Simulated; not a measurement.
**GeNH (singlet): trial inputs and their diagnosis at a displaced geometry (v1)**

2 inputs are run for GeNH (singlet) as typed; the log has to tell whether the result can be used and what must change.

Program: an electronic-structure code, Gaussian basis. Level of theory: the settings change from run to run. These are calculated values, not measurements.

15 further runs of the same task are left out: 3 for a known fault of the program, 6 that didn't finish, 6 set aside as unsound or not needed.

### Step 1. The system

The geometry is a PBE0/def2-TZVP stationary point (not a proven minimum) with its atoms shifted at random (size 0.040 Å). No spin-orbit coupling is included. The filled d shell of Ge may be among the frozen orbitals whatever the setting's name suggests; the logs give the count.

3 atoms, charge 0, spin multiplicity 1.

Atoms are counted from 1 here; the program's logs count them from 0.

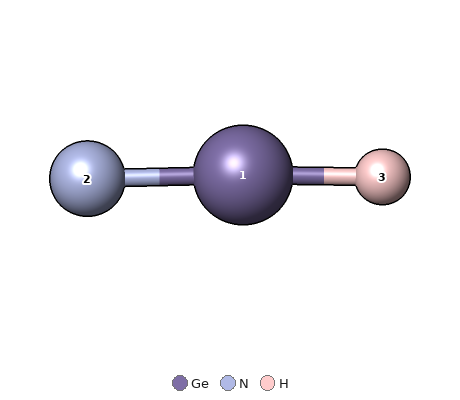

The structure; germanium purple, nitrogen light blue, hydrogen pink; atoms are numbered from 1 in the order of the file.

### Step 2. Try 1

The input, in.yaml:

```yaml
crystal:
  periodic: [false, false, false]
  atoms:
    - {symbol: Ge, position_ang: [-0.015433, -0.009008, 0.057789]}
    - {symbol: N, position_ang: [-0.016266, -0.025151, -1.581534]}
    - {symbol: H, position_ang: [0.031698, 0.034159, 1.523745]}
basis:
  gaussian: {orbitals: STO-3G}
correlation: {active_space: {ras: {orbitals: [5, 0, 4], electrons: 11, max_holes: 2, max_particles: 2}, fixed_orbitals: true}}
output: {forces: true}
```

Run with:

```sh
dft run in.yaml --threads 1 --pin off --events-out ev --progress --plain --max-ram 2393MiB
```

Log:

```text
Functional definition: HF
  name "HF"
  cite "Fock, Z. Phys. 61, 126 (1930) doi:10.1007/BF01340294"
  parent pbe
  exchange = exact_x
  correlation = 0
256 factors; integrals over basis functions are off by at most 4.1e-5 eV
mean field evaluation 1: about -57297.1945 eV, gradient 4.4e1 eV
mean field evaluation 2: about -57297.2127 eV, gradient 4.4e1 eV
mean field evaluation 4: about -57304.8787 eV, gradient 3.9e0 eV
mean field evaluation 8: about -57304.9724 eV, gradient 2.8e-4 eV
mean field -57304.96948237 eV, -2105.9187857737 hartree, gradient 1.5e-6 eV, S^2 0.000000; 0 other end points of the search recorded, 0 dependent functions left out
reference -57304.96948237 eV, -2105.9187857737 hartree; 20, 20 occupied and 4, 4 virtual orbitals, 256 factors
Error: 11 electrons in 9 orbitals form no window around the highest filled level of the reference
```

Wall time 0.12 s (1 thread of Arm Neoverse V1, shared host).

What is wrong: The run stopped with an error. The electron count of the restricted space is wrong. Cure: count the correlated electrons again.

### Step 3. Try 2

The input, in.yaml:

```yaml
crystal:
  periodic: [false, false, false]
  atoms:
    - {symbol: Ge, position_ang: [-0.015433, -0.009008, 0.057789]}
    - {symbol: N, position_ang: [-0.016266, -0.025151, -1.581534]}
    - {symbol: H, position_ang: [0.031698, 0.034159, 1.523745]}
basis:
  gaussian: {orbitals: cc-pVTZ}
magnetization: {spin_polarized: false}
correlation: {method: sc_nevpt2, electrons: outside_noble_gas}
scf: {omitted_lower_state_checks: [cluster_reference]}
```

The command is unchanged.

Log:

```text
Error: this correlation method needs an active space: name one as the reference
```

Wall time 0.03 s (1 thread of Arm Neoverse V1, shared host).

What is wrong: The run was refused. This method needs an active space and has none. Fix: add an active_space block.

### Step 4. Summary

```csv
try,level,ended,cause,time
1,CISD/STO-3G,stopped by an error,the electron count of the restricted space is wrong,0.12 s
2,'sc_nevpt2'/cc-pVTZ,refused,this method needs an active space and has none,0.03 s
```

1 stopped by an error, 1 refused.
